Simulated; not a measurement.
# Structure of Al₃GaN₄

Al₃GaN₄, monoclinic, space group Pm (No. 6); a = 5.043 Å, b = 3.130 Å, c = 5.418 Å and β = 90.0°. The picture shows the structure after relaxing cell and atoms with PBEsol.

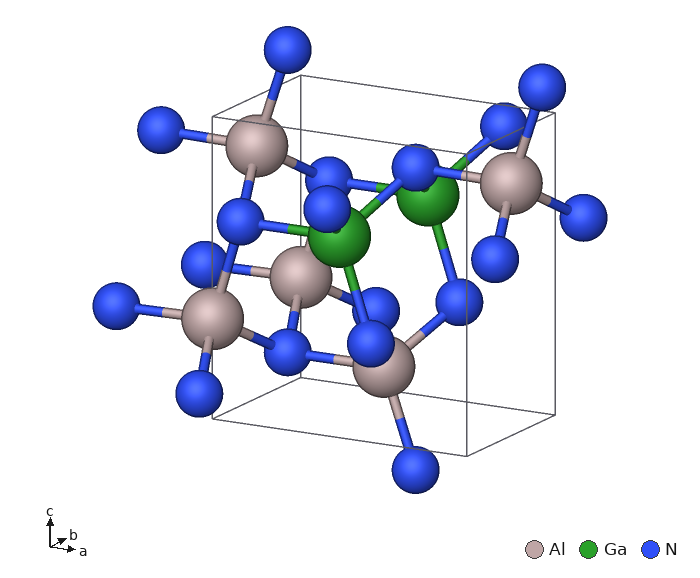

The frame is the conventional cell. Atoms beyond the cell are drawn where they complete the neighbours of those inside.

Around each Al lie four N, at the corners of a tetrahedron, 1.88–1.91 Å away. Each Ga has four N neighbours, 1.93–1.96 Å away, at the corners of a tetrahedron. The AlN₄ tetrahedra share corners with one another. The GaN₄ tetrahedra share corners with one another. The bonds link all atoms into one three-dimensional net.

The conventional cell holds 1 formula unit in 85.5 Å³, which makes a density of 4.01 g/cm³. Whether Al₃GaN₄ takes this structure at room conditions isn't tested here.

Run time: 47 s on 1 thread of Arm Neoverse V2, shared host (cell relaxation, PBEsol, Al3GaN4, 8 atoms, k-mesh 5×9×5, cutoff 420 eV).
